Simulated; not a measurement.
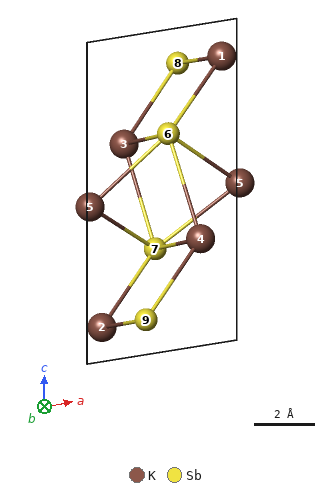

*The input geometry (ball-and-stick view of the cell of the calculation, along the b axis; atoms are numbered from 1 in the order of the input). An atom can appear more than once, as a periodic image.*

## Run report: K5Sb4 (charge +0.25), single-point calculation

The run: single-point calculation of K5Sb4 (Cm, 9 atoms in the cell, total charge +0.25). Method and program: DFT PBEsol, scalar-relativistic, plane waves, PAW, no spin polarisation.

The structure derives from a Materials Project entry. Figures and captions count atoms from 1; the log counts them from 0 in places.

## Input
```yaml
crystal:
  lattice:
    - [0.0, -5.532024, 0.0]
    - [-6.269179, -2.766012, 0.0]
    - [-2.056048, -2.766012, -10.585867]
  atoms:
    - { symbol: K, position: [0.899462, 0.31067, 0.890406] }
    - { symbol: K, position: [0.100604, 0.692257, 0.106535] }
    - { symbol: K, position: [0.248007, 0.838528, 0.665458] }
    - { symbol: K, position: [0.758188, 0.150377, 0.333247] }
    - { symbol: K, position: [0.020605, 0.471597, 0.487193] }
    - { symbol: Sb, position: [0.543122, 0.237852, 0.675904] }
    - { symbol: Sb, position: [0.455392, 0.764446, 0.32477] }
    - { symbol: Sb, position: [0.604853, 0.8996, 0.890694] }
    - { symbol: Sb, position: [0.394767, 0.101973, 0.108493] }
total_charge: 0.25
basis:
  ecutwfc: 420
  fft_grid_basis: typed
kpoints:
  mp_grid: { grid: [8, 8, 8] }
hamiltonian:
  xc: pbesol
  pseudopotentials: { kind: paw }
scf:
  occupations: { method: gaussian, width: 0.05 }
output:
  forces: true
  stress: true
  eigenvalues: true
  bader: true
  write_density: true
  volumetric_format: npy
```

Machine: 2 threads of Arm Neoverse N1, 98 GiB of memory available, shared host.

Command:
```bash
dft run input.yaml --threads 2 --pin off --max-ram 4096MiB --backend cpu --events-out ev --progress --plain --runs-dir out
```

## Output
```
Engine: dft, aarch64-unknown-linux-gnu
Pseudopotentials: kind: paw
Pseudopotential: K, paw, valence charge 9, recommended cutoff 420 eV (normal), K.paw
Pseudopotential: Sb, paw, valence charge 15, recommended cutoff 420 eV (normal), Sb.paw
Functional definition: PBEsol
  exchange = pbesol_x
  correlation = pbesol_c
Crystal: 9 atoms, lattice volume = 367.131 Å³
Basis set: ecut = 420 eV, 7191 PW (Γ), exchange–correlation on 80×96×150 points (8 copies of the dense FFT grid, shifted against one another)
Bands: 63, of which v1, the nominal top of the filled ones, is band 52 counted from 1 (51 counted from 0)
Symmetry: 2 space group operations
Space group: Cm (ITA 8), of the structure as read, at distance tolerance 7.2e-5 Å
k-points: 150 of 512 (time reversal used)
Non-local potential: K, projectors of the file, l = 0: 3, l = 1: 2, l = 2: 2
Non-local potential: Sb, projectors of the file, l = 0: 2, l = 1: 2, l = 2: 2, l = 3: 2
PAW form: soft (Blöchl's): semilocal exchange-correlation on the pseudo side does not see the compensation charge
PAW frozen core: K, regenerated for the run's functional, and the local potential with it (the file was generated under x = pbe(κ = 0.804, μ = 0.2195149727645171), c = pbe(β = 0.06672455060314922))
PAW frozen core: Sb, regenerated for the run's functional, and the local potential with it (the file was generated under x = pbe(κ = 0.804, μ = 0.2195149727645171), c = pbe(β = 0.06672455060314922))
PAW one-centre angular grid: K, 110 points (default); XC on 64 Gauss nodes
PAW one-centre angular grid: Sb, 590 points (default); XC on 64 Gauss nodes
Initial density: superposition of atomic densities (neutral atoms scaled as one to the charged cell's electrons: chi_scale 0, normalization atom), corrected by the library's trained network
Initial wavefunctions: pseudopotential atomic-orbital guess
Functional: x = pbesol(κ = 0.804, μ = 0.12345679012345678), c = pbesol(β = 0.046)
SCF iter   1: F=—  HF=-33217.439461 eV  |F-HF|=—  |Δ(HF+E_count)|=         —  Δρ=3.77e-3  dr2=9.79e-2  ethr=1.77e-3  ⟨swp⟩=9.8  Hψ=43110  notcnv=0  defer=88
preconditioner: auto → LDOS  [metal: Δε(μ)=0.005 eV  Ē_g=12.235 eV  σ=0.050 eV  W_gap=0.06  n_scr=60 (ndim 8)  ℏωp=14.3 eV  f_vac=0.087  D(μ)=3.13/eV (n_scr^D=8)  β→1.0]
SCF iter   2: F=—  HF=-33217.436207 eV  |F-HF|=—  |Δ(HF+E_count)|=   3.25e-3  Δρ=3.00e-3  dr2=9.06e-2  ethr=9.35e-5  ⟨swp⟩=3.0  Hψ=23386  notcnv=0  defer=729
SCF iter   3: F=—  HF=-33217.413426 eV  |F-HF|=—  |Δ(HF+E_count)|=   2.28e-2  Δρ=7.18e-4  dr2=4.33e-3  ethr=8.65e-5  ⟨swp⟩=3.0  Hψ=17476  notcnv=0  defer=729
SCF iter   4: F=—  HF=-33217.412775 eV  |F-HF|=—  |Δ(HF+E_count)|=   6.50e-4  Δρ=3.01e-4  dr2=7.89e-4  ethr=4.14e-6  ⟨swp⟩=2.0  Hψ=15830  notcnv=0  defer=729
SCF iter   5: F=—  HF=-33217.412666 eV  |F-HF|=—  |Δ(HF+E_count)|=   1.10e-4  Δρ=8.38e-5  dr2=8.46e-5  ethr=7.53e-7  ⟨swp⟩=2.0  Hψ=14313  notcnv=0  defer=729
SCF iter   6: F=—  HF=-33217.412753 eV  |F-HF|=—  |Δ(HF+E_count)|=   8.70e-5  Δρ=2.66e-5  dr2=6.86e-6  ethr=8.08e-8  ⟨swp⟩=2.5  Hψ=12968  notcnv=0  defer=729
SCF iter   7: F=—  HF=-33217.412752 eV  |F-HF|=—  |Δ(HF+E_count)|=   8.88e-7  Δρ=7.92e-6  dr2=3.48e-7  ethr=6.54e-9  ⟨swp⟩=2.0  Hψ=14180  notcnv=0  defer=729
SCF iter   8: F=-33217.412752 eV  HF=-33217.412752 eV  |F-HF|=1.78e-8  |Δ(HF+E_count)|=   1.38e-8  Δρ=2.69e-6  dr2=4.68e-8  ethr=9.55e-11  ⟨swp⟩=13.9  Hψ=49315  notcnv=0
SCF 1 converged in 8 iterations: F = -33217.412752 eV  dr2 = 4.68e-8
  greatest PAW one-centre occupation: 0.996 electrons in one spin orbital (limit 2), on the Sb atom at site 7 (counted from 0), in its partial waves of l = 2
SCF converged after 8 iterations
Free energy (F): -33217.412752 eV
Harris-Foulkes:  -33217.412752 eV  (|F-HF|=1.78e-8)
Internal energy: -33217.408622 eV  (E = F + TS)
E sigma→0 (E₀):  -33217.410687 eV
Entropy (-TS):   -0.004130 eV (-0.459 meV/atom)
Fermi energy:    4.648794 eV
--- Per-component energies (eV) ---
  E_band       = -1461.332062
  E_kinetic    = 2094.585580
  E_local      = -11422.785775  (includes V_loc(G=0)·N_el)
  E_nonlocal   = 1525.622123
  E_hartree    = 4834.227239
  E_xc         = -1212.412815
  E_vxc        = -1198.518266  (∫ρ·V_xc dr)
  E_paw        = -21810.318198  (= ΣΔE_a)
  E_vpaw       = -2128.698121  (= ΣTr[D̂ρ^β])
  E_aug_tail   = -0.000023  (compensation charges beyond the density's cutoff)
  E_ewald      = -7228.193606
  E_core_change = 1.866854  (= ΣΔE_core)
  E_smearing   = -0.004130  (= −TS)
  E_closure    = -0.000000  (closes the sum)
  E_deformation_potential = 2.573001  (in the stress; not in F)
  Σ components = -33217.412752   (vs F -33217.412752, Δ=0.00e0)
--- Forces (eV/Å), atoms counted from 1 ---
  atom   1  K      0.00509616     0.00000000     0.03236843
  atom   2  K     -0.01073547     0.00000000    -0.00852567
  atom   3  K      0.01415308     0.00000000     0.00794308
  atom   4  K      0.03537977     0.00000000    -0.00333515
  atom   5  K     -0.05852908     0.00000000    -0.05157999
  atom   6  Sb     0.14777263     0.00000000    -0.17760974
  atom   7  Sb    -0.13305373     0.00000000     0.19557375
  atom   8  Sb    -0.33442012     0.00000000     0.00923747
  atom   9  Sb     0.33434948     0.00000000    -0.00413827
  max |Σ_I F_I| component: 6.61e-5 eV/Å
--- Stress (GPa, compression-positive) ---
       -0.652404       0.000000       0.196440
        0.000000      -0.438554       0.000000
        0.196440       0.000000      -0.931685
  P = ⅓ Tr σ = -0.6742 GPa (-6.742 kbar)
--- Band table (eV; the first three rows and the last of 150) ---
  k-point 0: bands = ["-26.1446", "-25.9303", "-25.8878", "-25.8856", "-25.8530", "-23.9743", "-23.9202", "-23.8725", "-23.8617", "-23.8423", "-23.8249", "-23.8036", "-23.7994", "-23.7844", "-23.7668", "-23.2172", "-23.2084", "-23.1856", "-23.1794", "-23.1674", "-23.1554", "-23.0547", "-23.0526", "-23.0460", "-23.0438", "-9.8021", "-9.7055", "-9.6971", "-9.5364", "-9.5119", "-9.5052", "-9.4945", "-9.4712", "-9.4621", "-9.4604", "-9.4487", "-9.4388", "-9.4176", "-9.4123", "-9.4070", "-5.4566", "-4.3546", "-3.1241", "-2.1754", "1.8902", "2.4026", "2.6281", "2.9002", "3.5954", "3.9231", "3.9710", "4.5301", "5.0647", "5.5653", "5.8300", "6.2444", "7.1418", "7.2897", "7.7588", "8.1518", "8.2093", "8.4719", "8.6488"]
  k-point 1: bands = ["-26.1446", "-25.9303", "-25.8878", "-25.8856", "-25.8530", "-23.9743", "-23.9202", "-23.8725", "-23.8617", "-23.8423", "-23.8249", "-23.8036", "-23.7994", "-23.7844", "-23.7668", "-23.2172", "-23.2084", "-23.1856", "-23.1794", "-23.1675", "-23.1554", "-23.0547", "-23.0526", "-23.0460", "-23.0438", "-9.8022", "-9.7055", "-9.6971", "-9.5361", "-9.5119", "-9.5063", "-9.4935", "-9.4704", "-9.4627", "-9.4604", "-9.4477", "-9.4388", "-9.4185", "-9.4127", "-9.4070", "-5.4534", "-4.3675", "-3.0987", "-2.1927", "1.8989", "2.2968", "2.7537", "2.9002", "3.5986", "3.8949", "3.9809", "4.5143", "5.0795", "5.5502", "5.8910", "6.1931", "7.1290", "7.2705", "7.7759", "8.0590", "8.2516", "8.4714", "8.5355"]
  k-point 2: bands = ["-26.1446", "-25.9303", "-25.8879", "-25.8856", "-25.8530", "-23.9743", "-23.9202", "-23.8725", "-23.8617", "-23.8423", "-23.8249", "-23.8036", "-23.7994", "-23.7844", "-23.7668", "-23.2172", "-23.2084", "-23.1856", "-23.1794", "-23.1674", "-23.1554", "-23.0547", "-23.0526", "-23.0460", "-23.0438", "-9.8023", "-9.7055", "-9.6972", "-9.5354", "-9.5118", "-9.5085", "-9.4917", "-9.4686", "-9.4632", "-9.4603", "-9.4457", "-9.4388", "-9.4213", "-9.4134", "-9.4070", "-5.4457", "-4.3977", "-3.0350", "-2.2379", "1.9203", "2.1629", "2.9001", "2.9342", "3.6066", "3.8271", "4.0164", "4.4786", "5.1125", "5.5407", "5.8388", "6.2848", "7.0475", "7.2311", "7.7406", "7.9444", "8.3901", "8.4700", "8.4758"]
  k-point 149: bands = ["-26.1442", "-25.9303", "-25.8876", "-25.8855", "-25.8532", "-23.9743", "-23.9203", "-23.8724", "-23.8616", "-23.8423", "-23.8248", "-23.8035", "-23.7994", "-23.7843", "-23.7667", "-23.2171", "-23.2084", "-23.1855", "-23.1793", "-23.1675", "-23.1554", "-23.0546", "-23.0525", "-23.0459", "-23.0437", "-9.8039", "-9.7351", "-9.6943", "-9.5349", "-9.5247", "-9.5077", "-9.4948", "-9.4742", "-9.4686", "-9.4598", "-9.4484", "-9.4423", "-9.4272", "-9.4151", "-9.4060", "-5.3300", "-4.3409", "-2.9505", "-2.2470", "2.0265", "2.0729", "2.1065", "2.8450", "3.2318", "3.8730", "4.0347", "4.2429", "4.2900", "5.8745", "6.3300", "7.0653", "7.0903", "7.3534", "8.0952", "8.2533", "8.4882", "8.7413", "9.0991"]
--- Bader charges: 9 sites ---
  site symbol  charge [e]  shift [e]
     0      K      0.7427     0.0000
     1      K      0.7408     0.0000
     2      K      0.7391     0.0000
     3      K      0.7329     0.0000
     4      K      0.7167     0.0000
     5     Sb     -1.1020     0.0000
     6     Sb     -1.1147     0.0000
     7     Sb     -0.5956     0.0000
     8     Sb     -0.6099     0.0000
  estimated error of the sums over rays = 3.9e-4 e
```

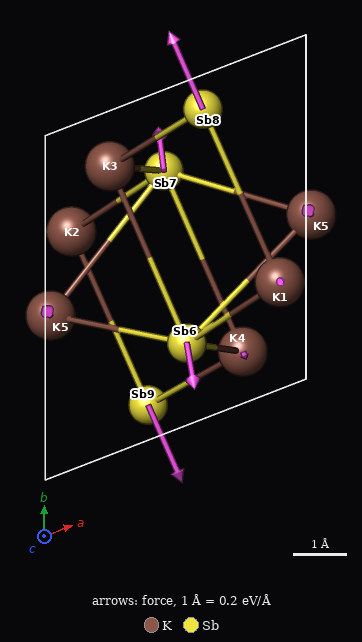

*Forces on the atoms as pink arrows (ball-and-stick view of the cell of the calculation, along the c axis; atoms are numbered from 1 in the order of the input); the smallest are left out.*

The largest act on Sb8, Sb9 (0.33 eV/Å); Sb7 (0.24 eV/Å); Sb6 (0.23 eV/Å). The geometry is not a stationary point of this energy.

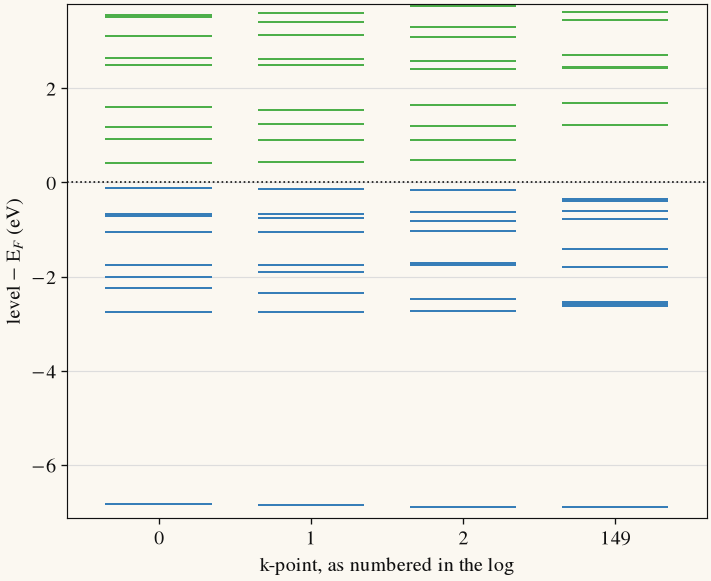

*Kohn–Sham levels near the Fermi level (dotted) at the few k-points that the log prints; levels within 0.02 eV of each other stand side by side.*

The system is metallic on the full mesh.

## Results in brief

```csv
quantity,value
outcome,converged
space group (tolerance 0.01 Å),Cm (8)
electrons treated,104.750
free energy,−33217.4128 eV
Fermi energy,4.649 eV
gap on the k-point mesh,none (metallic)
pressure,−0.67 GPa
largest force (length of the vector),0.335 eV/Å
wall time,5.6 min (CPU time 11 min)
peak memory,2.2 GiB
```

## Remarks

The cell is charged and computed with a neutralising background, so its energy and pressure depend on the cell and aren't those of a real crystal.
